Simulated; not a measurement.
# Al₂Cu: the γ surface of a lattice plane

A grid of calculations on Al2Cu (Fm-3m, No. 225; 9 atoms in the cell), to see where the energy is lowest and how it rises around there.

Method: DFT LDA, scalar-relativistic, plane waves, PAW.

10 further runs of the same task are left out: 1 that didn't finish, 9 set aside as unsound or not needed.

## Step 1: Starting point

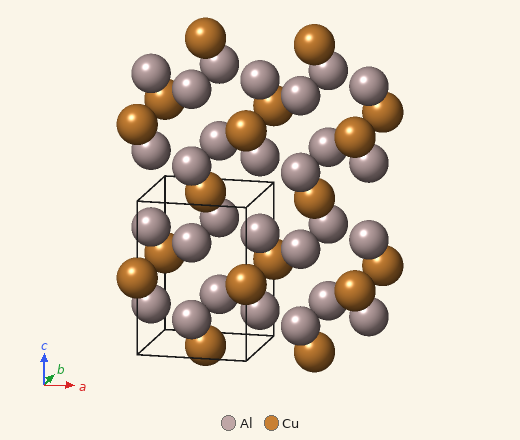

The starting structure, seen slightly off an axis (aluminium light grey, copper orange). 2×1×2 cells are drawn. Atoms on the faces are drawn again on the opposite ones. The cell drawn here is the conventional one.

As a file:

```
Al Cu
1.0
    -2.03034    2.03034    2.85109
     2.03034   -2.03034    2.85109
     2.03034    2.03034   -2.85109
Al Cu
2 1
Direct
  0.75000 0.25000 0.50000
  0.25000 0.75000 0.50000
  0.50000 0.50000 0.00000
```

The structure comes from the Materials Project (structure only).

## Step 2: Probe: one point at the start

The input, input.yaml:

```yaml
crystal:
  lattice:
    - [-2.0303375, 2.0303375, 2.851094]
    - [2.0303375, -2.0303375, 2.851094]
    - [2.0303375, 2.0303375, -2.851094]
  atoms:
    - { symbol: Al, position: [0.75, 0.25, 0.5] }
    - { symbol: Al, position: [0.25, 0.75, 0.5] }
    - { symbol: Cu, position: [0.5, 0.5, 0.0] }
basis:
  ecutwfc: 520.0
kpoints:
  mp_grid: { grid: [6, 6, 6] }
hamiltonian:
  xc: lda
  pseudopotentials: { kind: paw, paw: { folder: soft_1 } }
scf:
  occupations: { method: gaussian, width: 0.1 }
output:
  forces: true
  stress: true
  eigenvalues: true
```

Command:

```console
> dft run input.yaml --threads 4 --pin off --max-ram 8192MiB --backend cpu --events-out ev --progress --plain --runs-dir out
```

The log of the run (excerpt; [...] marks lines left out):

```text
Warning: <dir> the record states the generating functional pbe (its physics header spells it `PBE`), which answers neither for hamiltonian.xc's functional nor for the lda family's — results may be inconsistent (PPs are generated against a specific XC)
[...]
Warning: RAYON_NUM_THREADS=4 ignored (pool sized by the plan → 4); use --threads N
[...]
Pseudopotentials: kind: paw
Pseudopotential: Al, paw, valence charge 3, recommended cutoff 420 eV (normal), <dir>
Pseudopotential: Cu, paw, valence charge 19, recommended cutoff 420 eV (normal), <dir>
Functional definition: SPW92
[...]
Crystal: 3 atoms, lattice volume = 47.012 Å³
Basis set: ecut = 520 eV, 1243 PW (Γ)
Bands: 17, of which v1, the nominal top of the filled ones, is band 13 counted from 1 (12 counted from 0)
Symmetry: 16 space group operations
[...]
SCF converged after 8 iterations
Free energy (F): -7582.101591 eV
[...]
E sigma→0 (E₀):  -7582.098802 eV
Entropy (-TS):   -0.005579 eV (-1.860 meV/atom)
Fermi energy:    9.008056 eV
[...]
--- Forces (eV/Å), atoms counted from 1 ---
  atom   1  Al     0.00000000    -0.00000000     0.00000000
  atom   2  Al     0.00000000    -0.00000000     0.00000000
  atom   3  Cu    -0.00000000     0.00000000     0.00000000
[...]
--- Stress (GPa, compression-positive) ---
       -3.376801       0.000000       0.000000
        0.000000      -3.376801       0.000000
        0.000000      -0.000000      -3.279757
  P = ⅓ Tr σ = -3.3445 GPa (-33.445 kbar)
--- Band table (eV; the first three rows and the last of 30) ---
  k-point 0: bands = ["-104.0158", "-61.8098", "-61.8098", "-61.8060", "-1.2076", "4.4227", "4.4301", "4.4301", "5.0005", "5.0116", "11.9517", "11.9517", "11.9933", "12.0041", "12.0732", "12.0732", "13.2614"]
[...]
```

Run time: 1.1 s. Hardware: 4 threads of Arm Neoverse V1, shared host; peak memory 0.33 GiB.

From the probe: pressure -3.3 GPa, largest force 0.00 eV/Å, gap on this mesh none (metal). By this gap the next run takes a mesh of 14×14×14.

## Step 3: Full relaxation

input.yaml, as its differences from that of step 2:

```diff
@@ -12,3 +12,3 @@
 kpoints:
-  mp_grid: { grid: [6, 6, 6] }
+  mp_grid: { grid: [14, 14, 14] }
 hamiltonian:
@@ -22 +22,10 @@
   eigenvalues: true
+  write_density: true
+  write_potential: true
+  elf: true
+  volumetric_format: npy
+relax:
+  adjacent_minimum: "off"
+  f_tol: 0.005
+  max_steps: 80
+  cell: { stress_tol: 0.05 }
```

Command:

```console
> dft run input.yaml --threads 4 --pin off --max-ram 8192MiB --backend cpu --events-out ev --progress --plain --runs-dir out
```

The log of the run:

```text
Warning: <dir> the record states the generating functional pbe (its physics header spells it `PBE`), which answers neither for hamiltonian.xc's functional nor for the lda family's — results may be inconsistent (PPs are generated against a specific XC)
Warning: <dir> the record states the generating functional pbe (its physics header spells it `PBE`), which answers neither for hamiltonian.xc's functional nor for the lda family's — results may be inconsistent (PPs are generated against a specific XC)
Warning: RAYON_NUM_THREADS=4 ignored (pool sized by the plan → 4); use --threads N
Engine: dft, aarch64-unknown-linux-gnu
[... 4 set-up lines as earlier in the session ...]
  exchange = slater_x
  correlation = pw_c
Crystal: 3 atoms, lattice volume = 47.012 Å³
Basis set: ecut = 520 eV, 1243 PW (Γ)
Bands: 17, of which v1, the nominal top of the filled ones, is band 13 counted from 1 (12 counted from 0)
[... 1 set-up line as earlier in the session ...]
Space group: I4/mmm (ITA 139), of the structure as read, at distance tolerance 3.6e-5 Å
k-points: 244 of 2744
Non-local potential: Al, projectors of the file, l = 0: 2, l = 1: 2, l = 2: 1
Non-local potential: Cu, projectors of the file, l = 0: 3, l = 1: 2, l = 2: 3, l = 3: 1
PAW form: soft (Blöchl's): semilocal exchange-correlation on the pseudo side does not see the compensation charge
PAW frozen core: Al, regenerated for the run's functional, and the local potential with it (the file was generated under x = pbe(κ = 0.804, μ = 0.2195149727645171), c = pbe(β = 0.06672455060314922))
PAW frozen core: Cu, regenerated for the run's functional, and the local potential with it (the file was generated under x = pbe(κ = 0.804, μ = 0.2195149727645171), c = pbe(β = 0.06672455060314922))
PAW one-centre angular grid: Al, 110 points (default); XC on 64 Gauss nodes
PAW one-centre angular grid: Cu, 590 points (default); XC on 64 Gauss nodes
Initial density: superposition of atomic densities (chi_scale 0.1, normalization cell, long waves kept (reshape's long-wave potential 0.00 eV rms))
Initial wavefunctions: pseudopotential atomic-orbital guess
Functional: x = slater, c = lda
SCF iter   1: F=—  HF=-7585.815856 eV  |F-HF|=—  |Δ(HF+E_count)|=         —  Δρ=3.40e-1  dr2=3.66e1  ethr=3.10e-3  ⟨swp⟩=5.4  Hψ=20689  notcnv=0
preconditioner: auto → Kerker (q_TF=auto, 2.456 Å⁻¹)  [metal: Δε(μ)=0.014 eV  Ē_g=7.214 eV  σ=0.100 eV  W_gap=0.08  n_scr=14 (ndim 8)  ℏωp=22.3 eV  f_vac=0.000  D(μ)=1.31/eV (n_scr^D=14)]
SCF iter   2: F=—  HF=-7582.847193 eV  |F-HF|=—  |Δ(HF+E_count)|=    2.97e0  Δρ=1.18e-1  dr2=5.14e0  ethr=3.10e-3  ⟨swp⟩=2.5  Hψ=10332  notcnv=0  defer=65
SCF iter   3: F=—  HF=-7582.261861 eV  |F-HF|=—  |Δ(HF+E_count)|=   5.85e-1  Δρ=5.21e-2  dr2=1.17e0  ethr=3.10e-3  ⟨swp⟩=2.0  Hψ=7010  notcnv=0  defer=68
SCF iter   4: F=—  HF=-7582.117119 eV  |F-HF|=—  |Δ(HF+E_count)|=   1.45e-1  Δρ=1.34e-2  dr2=1.15e-1  ethr=3.10e-3  ⟨swp⟩=2.4  Hψ=6094  notcnv=0  defer=69
SCF iter   5: F=—  HF=-7582.101047 eV  |F-HF|=—  |Δ(HF+E_count)|=   1.61e-2  Δρ=1.25e-3  dr2=3.06e-4  ethr=4.61e-4  ⟨swp⟩=2.7  Hψ=8477  notcnv=0  defer=73
SCF iter   6: F=—  HF=-7582.101701 eV  |F-HF|=—  |Δ(HF+E_count)|=   6.53e-4  Δρ=5.04e-4  dr2=1.31e-4  ethr=1.22e-6  ⟨swp⟩=2.0  Hψ=7276  notcnv=0  defer=73
SCF iter   7: F=—  HF=-7582.101642 eV  |F-HF|=—  |Δ(HF+E_count)|=   5.87e-5  Δρ=2.26e-4  dr2=1.50e-5  ethr=5.24e-7  ⟨swp⟩=2.0  Hψ=6147  notcnv=0  defer=73
SCF iter   8: F=—  HF=-7582.101638 eV  |F-HF|=—  |Δ(HF+E_count)|=   4.33e-6  Δρ=2.58e-5  dr2=5.43e-7  ethr=5.99e-8  ⟨swp⟩=1.3  Hψ=4765  notcnv=0  defer=73
SCF iter   9: F=-7582.101638 eV  HF=-7582.101638 eV  |F-HF|=4.33e-8  |Δ(HF+E_count)|=   3.21e-8  Δρ=7.18e-6  dr2=4.71e-8  ethr=4.00e-10  ⟨swp⟩=10.1  Hψ=29351  notcnv=0
SCF 1 converged in 9 iterations: F = -7582.101638 eV  dr2 = 4.71e-8
relax step   1: F+E_penalty+E_count = -7582.10163758 eV  Δ(F+E_penalty+E_count) = +0.000e0 eV  max|allowed force component| = 1.156e-17 eV/Å  Δτ_max = 0.0000 Å  P = -3.222 GPa  Ω = 47.012 Å³  (9 SCF iters, dr2 threshold 1.00e-7 eV, accepted)
Crystal: 3 atoms, lattice volume = 46.016 Å³
Initial density: handed on by an earlier stage of this run
Initial wavefunctions: those handed on with the density
iter 1 solved again at ethr=9.11e-5 eV; its pass at ethr=3.10e-3 eV (dr2=2.28e-2 eV) is discarded
SCF iter   1: F=—  HF=-7582.119209 eV  |F-HF|=—  |Δ(HF+E_count)|=         —  Δρ=8.25e-3  dr2=2.24e-2  ethr=9.11e-5  ⟨swp⟩=1.0  Hψ=23595  notcnv=0
preconditioner: auto → Kerker (q_TF=auto, 2.465 Å⁻¹)  [metal: Δε(μ)=0.038 eV  Ē_g=8.554 eV  σ=0.100 eV  W_gap=0.21  n_scr=14 (ndim 8)  ℏωp=22.6 eV  f_vac=0.000  D(μ)=1.01/eV (n_scr^D=8)]
SCF iter   2: F=—  HF=-7582.116020 eV  |F-HF|=—  |Δ(HF+E_count)|=   3.19e-3  Δρ=1.06e-3  dr2=5.63e-4  ethr=8.97e-5  ⟨swp⟩=2.2  Hψ=5240  notcnv=0
SCF iter   3: F=—  HF=-7582.115553 eV  |F-HF|=—  |Δ(HF+E_count)|=   4.67e-4  Δρ=1.03e-3  dr2=5.75e-4  ethr=2.25e-6  ⟨swp⟩=2.1  Hψ=7113  notcnv=0
SCF iter   4: F=—  HF=-7582.115493 eV  |F-HF|=—  |Δ(HF+E_count)|=   6.02e-5  Δρ=3.95e-4  dr2=3.66e-5  ethr=2.25e-6  ⟨swp⟩=2.1  Hψ=5145  notcnv=0
SCF iter   5: F=—  HF=-7582.115540 eV  |F-HF|=—  |Δ(HF+E_count)|=   4.72e-5  Δρ=7.62e-5  dr2=2.23e-6  ethr=1.46e-7  ⟨swp⟩=2.0  Hψ=5948  notcnv=0
SCF iter   6: F=—  HF=-7582.115539 eV  |F-HF|=—  |Δ(HF+E_count)|=   1.08e-6  Δρ=2.19e-5  dr2=3.57e-7  ethr=1.20e-9  ⟨swp⟩=9.0  Hψ=33291  notcnv=0
SCF iter   7: F=-7582.115539 eV  HF=-7582.115539 eV  |F-HF|=1.05e-8  |Δ(HF+E_count)|=   3.16e-8  Δρ=1.00e-5  dr2=3.70e-8  ethr=1.20e-9  ⟨swp⟩=7.5  Hψ=22681  notcnv=0
SCF 2 converged in 7 iterations: F = -7582.115539 eV  dr2 = 3.70e-8
relax step   2: F+E_penalty+E_count = -7582.11553917 eV  Δ(F+E_penalty+E_count) = -1.390e-2 eV  max|allowed force component| = 3.469e-18 eV/Å  Δτ_max = 0.0000 Å  P = -1.053 GPa  Ω = 46.016 Å³  energy of the carried Pulay correction = +5.691e-5 eV  (7 SCF iters, dr2 threshold 3.00e-7 eV, accepted)
Crystal: 3 atoms, lattice volume = 45.548 Å³
iter 1 solved again at ethr=2.06e-5 eV; its pass at ethr=3.10e-3 eV (dr2=5.14e-3 eV) is discarded
SCF iter   1: F=—  HF=-7582.117905 eV  |F-HF|=—  |Δ(HF+E_count)|=         —  Δρ=3.93e-3  dr2=5.04e-3  ethr=2.06e-5  ⟨swp⟩=1.0  Hψ=19397  notcnv=0
preconditioner: auto → Kerker (q_TF=auto, 2.469 Å⁻¹)  [metal: Δε(μ)=0.053 eV  Ē_g=8.652 eV  σ=0.100 eV  W_gap=0.29  n_scr=14 (ndim 8)  ℏωp=22.7 eV  f_vac=0.000  D(μ)=1.01/eV (n_scr^D=8)]
SCF iter   2: F=—  HF=-7582.117841 eV  |F-HF|=—  |Δ(HF+E_count)|=   6.37e-5  Δρ=3.46e-3  dr2=2.65e-3  ethr=2.02e-5  ⟨swp⟩=2.3  Hψ=6642  notcnv=0
SCF iter   3: F=—  HF=-7582.117073 eV  |F-HF|=—  |Δ(HF+E_count)|=   7.68e-4  Δρ=5.63e-4  dr2=1.55e-4  ethr=1.06e-5  ⟨swp⟩=2.2  Hψ=6188  notcnv=0
SCF iter   4: F=—  HF=-7582.117046 eV  |F-HF|=—  |Δ(HF+E_count)|=   2.73e-5  Δρ=2.87e-4  dr2=1.30e-5  ethr=6.20e-7  ⟨swp⟩=2.0  Hψ=5291  notcnv=0
SCF iter   5: F=—  HF=-7582.117067 eV  |F-HF|=—  |Δ(HF+E_count)|=   2.17e-5  Δρ=5.70e-5  dr2=1.18e-6  ethr=5.22e-8  ⟨swp⟩=2.0  Hψ=6110  notcnv=0
SCF iter   6: F=-7582.117067 eV  HF=-7582.117067 eV  |F-HF|=8.28e-8  |Δ(HF+E_count)|=   2.80e-7  Δρ=1.94e-5  dr2=2.60e-7  ethr=1.20e-9  ⟨swp⟩=8.4  Hψ=29289  notcnv=0
SCF 3 converged in 6 iterations: F = -7582.117067 eV  dr2 = 2.60e-7
  Residual-converged pass: ⟨swp⟩=1.0  Hψ=5125  notcnv=0  max |occ|·‖R‖ = 7.1e-9 eV (tolerance 1.0e-8 eV)  dr2=2.60e-7  dr2_onsite=2.85e-7  max |Δocc| = 2.6e-11
relax step   3: F+E_penalty+E_count = -7582.11706697 eV  Δ(F+E_penalty+E_count) = -1.528e-3 eV  max|allowed force component| = 4.626e-18 eV/Å  Δτ_max = 0.0000 Å  P = +0.061 GPa  Ω = 45.548 Å³  energy of the carried Pulay correction = +8.410e-5 eV  (6 SCF iters, dr2 threshold 3.00e-7 eV, accepted)
Crystal: 3 atoms, lattice volume = 45.574 Å³
iter 1 solved again at ethr=6.22e-8 eV; its pass at ethr=3.10e-3 eV (dr2=1.56e-5 eV) is discarded
SCF iter   1: F=—  HF=-7582.117073 eV  |F-HF|=—  |Δ(HF+E_count)|=         —  Δρ=2.10e-4  dr2=1.50e-5  ethr=6.22e-8  ⟨swp⟩=1.0  Hψ=19295  notcnv=0
preconditioner: auto → Kerker (q_TF=auto, 2.468 Å⁻¹)  [metal: Δε(μ)=0.051 eV  Ē_g=8.679 eV  σ=0.100 eV  W_gap=0.28  n_scr=14 (ndim 8)  ℏωp=22.7 eV  f_vac=0.000  D(μ)=1.01/eV (n_scr^D=8)]
SCF iter   2: F=—  HF=-7582.117076 eV  |F-HF|=—  |Δ(HF+E_count)|=   3.62e-6  Δρ=2.14e-4  dr2=1.02e-5  ethr=6.01e-8  ⟨swp⟩=2.5  Hψ=6934  notcnv=0
SCF iter   3: F=—  HF=-7582.117071 eV  |F-HF|=—  |Δ(HF+E_count)|=   5.52e-6  Δρ=2.20e-5  dr2=3.17e-7  ethr=4.09e-8  ⟨swp⟩=2.1  Hψ=5789  notcnv=0
SCF iter   4: F=—  HF=-7582.117071 eV  |F-HF|=—  |Δ(HF+E_count)|=   1.67e-8  Δρ=1.80e-5  dr2=5.39e-8  ethr=1.27e-9  ⟨swp⟩=2.0  Hψ=5536  notcnv=0
SCF iter   5: F=-7582.117071 eV  HF=-7582.117071 eV  |F-HF|=1.98e-9  |Δ(HF+E_count)|=   7.01e-8  Δρ=3.36e-6  dr2=3.52e-9  ethr=4.99e-11  ⟨swp⟩=8.0  Hψ=23080  notcnv=0
SCF 4 converged in 5 iterations: F = -7582.117071 eV  dr2 = 3.52e-9
relax step   4: F+E_penalty+E_count = -7582.11707100 eV  Δ(F+E_penalty+E_count) = -4.029e-6 eV  max|allowed force component| = 4.626e-18 eV/Å  Δτ_max = 0.0000 Å  P = -0.002 GPa  Ω = 45.574 Å³  energy of the carried Pulay correction = +8.260e-5 eV  (5 SCF iters, dr2 threshold 1.25e-8 eV, accepted)
Initial wavefunctions: pseudopotential atomic-orbital guess (no wavefunctions were taken with the density)
iter 1 solved again at ethr=6.27e-8 eV; its pass at ethr=3.10e-3 eV (dr2=1.57e-5 eV) is discarded
SCF iter   1: F=—  HF=-7582.116983 eV  |F-HF|=—  |Δ(HF+E_count)|=         —  Δρ=1.60e-5  dr2=2.77e-8  ethr=6.27e-8  ⟨swp⟩=3.0  Hψ=31723  notcnv=0
preconditioner: auto → Kerker (q_TF=auto, 2.468 Å⁻¹)  [metal: Δε(μ)=0.051 eV  Ē_g=8.677 eV  σ=0.100 eV  W_gap=0.28  n_scr=14 (ndim 8)  ℏωp=22.7 eV  f_vac=0.000  D(μ)=1.01/eV (n_scr^D=8)]
SCF iter   2: F=—  HF=-7582.116983 eV  |F-HF|=—  |Δ(HF+E_count)|=   3.46e-7  Δρ=2.82e-5  dr2=2.05e-7  ethr=1.11e-10  ⟨swp⟩=2.0  Hψ=7191  notcnv=0
SCF iter   3: F=—  HF=-7582.116983 eV  |F-HF|=—  |Δ(HF+E_count)|=   1.57e-8  Δρ=1.95e-5  dr2=9.09e-8  ethr=1.11e-10  ⟨swp⟩=2.0  Hψ=7197  notcnv=0
SCF iter   4: F=—  HF=-7582.116983 eV  |F-HF|=—  |Δ(HF+E_count)|=   3.91e-8  Δρ=2.06e-6  dr2=6.76e-10  ethr=1.11e-10  ⟨swp⟩=2.0  Hψ=7173  notcnv=0
SCF iter   5: F=—  HF=-7582.116983 eV  |F-HF|=—  |Δ(HF+E_count)|=   2.42e-9  Δρ=6.84e-7  dr2=1.44e-10  ethr=2.70e-12  ⟨swp⟩=2.0  Hψ=7175  notcnv=0
SCF iter   6: F=—  HF=-7582.116983 eV  |F-HF|=—  |Δ(HF+E_count)|=  1.64e-11  Δρ=3.29e-7  dr2=3.32e-11  ethr=1.00e-12  ⟨swp⟩=1.0  Hψ=4148  notcnv=0
SCF iter   7: F=-7582.116983 eV  HF=-7582.116983 eV  |F-HF|=9.09e-13  |Δ(HF+E_count)|=  1.82e-12  Δρ=1.33e-7  dr2=5.75e-12  ethr=1.00e-12  ⟨swp⟩=4.8  Hψ=14714  notcnv=0
SCF 5 converged in 7 iterations: F = -7582.116983 eV  dr2 = 5.75e-12
relax step   5: F+E_penalty+E_count = -7582.11698313 eV  Δ(F+E_penalty+E_count) = +8.787e-5 eV  max|allowed force component| = 8.095e-18 eV/Å  Δτ_max = 0.0000 Å  P = -0.000 GPa  Ω = 45.574 Å³  stress off target by 2.19e-3 GPa  SCF on the basis re-selected at this cell (its energy is not comparable with the rows above)  (7 SCF iters)
basis re-selected at this cell: Δ(F+E_penalty+E_count) = +8.787e-5 eV, ΔP = +0.001 GPa vs the last step (what re-selecting the basis moved, of the pressure what is left beyond the Pulay correction that the steps carried, after the strain that the cell walked since its last selection, with what the two solves' SCF thresholds leave and, on support functions, any second-order correction that the steps lacked; it is no measure of the basis error at this ecutwfc). The dense FFT grid was sized anew with the basis: this SCF ran on 30×30×30 points, the steps before it on 32×32×32, so part of this shift can come from that change (see relax.cell in the input reference). This SCF's stress stands 2.19e-3 GPa from its target on what of the cell is left free (relax.cell.stress_tol is 5.00e-2 GPa) and its largest allowed force component is 8.10e-18 eV/Å (relax.f_tol is 5.00e-3 eV/Å): within both
SCF converged after 7 iterations
Free energy (F): -7582.116983 eV
Harris-Foulkes:  -7582.116983 eV  (|F-HF|=9.09e-13)
Internal energy: -7582.111943 eV  (E = F + TS)
E sigma→0 (E₀):  -7582.114463 eV
Entropy (-TS):   -0.005040 eV (-1.680 meV/atom)
Fermi energy:    9.465953 eV
--- Per-component energies (eV) ---
  E_band       = -489.336713
  E_kinetic    = 312.796555
  E_local      = -6305.265330  (includes V_loc(G=0)·N_el)
  E_nonlocal   = 904.925351
  E_hartree    = 2745.045314
  E_xc         = -146.133115
  E_vxc        = -151.476251  (∫ρ·V_xc dr)
  E_paw        = -2630.507875  (= ΣΔE_a)
  E_vpaw       = -740.407786  (= ΣTr[D̂ρ^β])
  E_aug_tail   = 0.000330  (compensation charges beyond the density's cutoff)
  E_ewald      = -2463.534266
  E_core_change = 0.561094  (= ΣΔE_core)
  E_smearing   = -0.005040  (= −TS)
  E_closure    = 0.000000  (closes the sum)
  Σ components = -7582.116983   (vs F -7582.116983, Δ=0.00e0)
--- Forces (eV/Å), atoms counted from 1 ---
  atom   1  Al    -0.00000000     0.00000000     0.00000000
  atom   2  Al     0.00000000     0.00000000     0.00000000
  atom   3  Cu    -0.00000000    -0.00000000     0.00000000
  max |Σ_I F_I| component: 2.43e-17 eV/Å
--- Stress (GPa, compression-positive) ---
        0.000540       0.000000      -0.000000
        0.000000       0.000540       0.000000
        0.000000      -0.000000      -0.002187
  P = ⅓ Tr σ = -0.0004 GPa (-0.004 kbar)
--- Band table (eV; the first three rows and the last of 244) ---
  k-point 0: bands = ["-103.7143", "-61.5076", "-61.5076", "-61.5076", "-1.0199", "4.6943", "4.6943", "4.6943", "5.2911", "5.2912", "12.3591", "12.3593", "12.3593", "12.5344", "12.5344", "12.5348", "13.9793"]
  k-point 1: bands = ["-103.7143", "-61.5076", "-61.5076", "-61.5076", "-0.9260", "4.6660", "4.7091", "4.7091", "5.2739", "5.2996", "11.2602", "11.2604", "11.9900", "12.0816", "13.7628", "13.7631", "14.6054"]
  k-point 2: bands = ["-103.7143", "-61.5077", "-61.5077", "-61.5076", "-0.6451", "4.5864", "4.7543", "4.7544", "5.2224", "5.3234", "10.2156", "10.2159", "11.0349", "11.4155", "13.5191", "15.1722", "15.1726"]
  k-point 243: bands = ["-103.7143", "-61.5078", "-61.5077", "-61.5077", "3.1963", "3.4192", "4.1153", "5.2186", "5.2186", "5.4636", "5.5815", "7.4265", "7.4265", "9.9418", "10.9955", "18.5692", "20.3863"]
--- Relaxed structure (4 steps of the walk, 4 accepted, 1 SCFs on fresh bases) ---
  F+E_penalty+E_count = -7582.11698313 eV   max|allowed force component| = 8.095e-18 eV/Å   (the final SCF, on the basis selected at the relaxed cell)
  cell:  # Å, volume = 45.5738 Å³
    - [-2.004669334228106, 2.004669334228106, 2.8351068707067792]
    - [2.004669334228106, -2.004669334228106, 2.8351068707067792]
    - [2.004669334228106, 2.004669334228106, -2.8351068707067792]
  atoms:
    - { symbol: Al, position: [0.75, 0.24999999999999997, 0.5] }
    - { symbol: Al, position: [0.24999999999999997, 0.75, 0.5] }
    - { symbol: Cu, position: [0.49999999999999994, 0.49999999999999994, -9.250891877585964e-36] }
```

Wall time 23 s (4 threads of Arm Neoverse V1, shared host); peak memory 0.54 GiB.

The steps of the relaxation:

```
step  E - E(step 1) (eV/cell)  largest force component (eV/Å)  pressure (GPa)  volume (Å³)
   1                   0.0000                          0.0000           -3.22        47.01
   2                  -0.0139                          0.0000           -1.05        46.02
   3                  -0.0154                          0.0000            0.06        45.55
   4                  -0.0154                          0.0000            0.00        45.57
   5                  -0.0153                          0.0000            0.00        45.57
```

Step 1 is the start. Step 5 repeats the geometry before it on a plane-wave basis chosen anew for that cell, so its energy need not be comparable with the rows above.

Lengths and angles in the start's conventional setting:

|  | before | after | change |
| --- | --- | --- | --- |
| a (Å) | 4.061 | 4.009 | -1.3 % |
| b (Å) | 4.061 | 4.009 | -1.3 % |
| c (Å) | 5.702 | 5.670 | -0.6 % |
| volume (Å³/atom) | 15.67 | 15.19 | -3.1 % |
| shortest distance (Å) | 2.481 | 2.455 | -1.0 % |
| space group (0.01 Å) | I4/mmm | Fm-3m | changed |

The maps below are laid out on this run's own conventional cell (a, b, c = 5.670, 5.670, 5.670 Å).

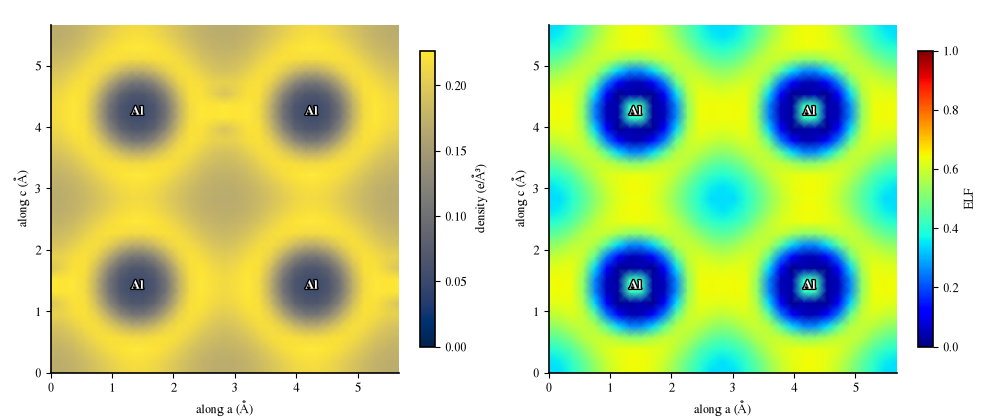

Density (left) and ELF (right) in a lattice plane of the grid's cell (edges 5.67 and 5.67 Å, at 0.250 of the third edge), which holds Al. Only atoms in the plane are labelled. Both are smooth fields of the valence electrons: close to the nuclei they are not physical.

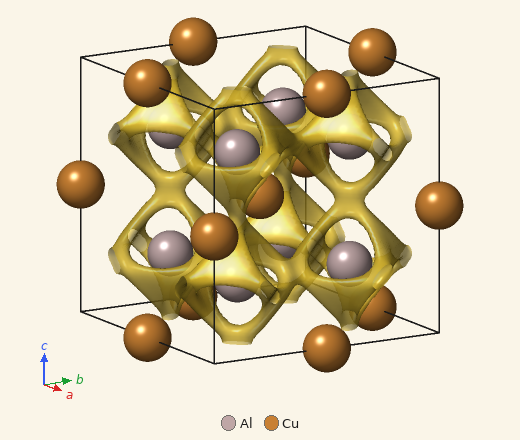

Surface of ELF = 0.63, drawn in one cell.

The highest ELF values outside the cores: 0.69 on the Al–Cu line, 0.9 Å from Al.

(Continued in part 2 of 3.)
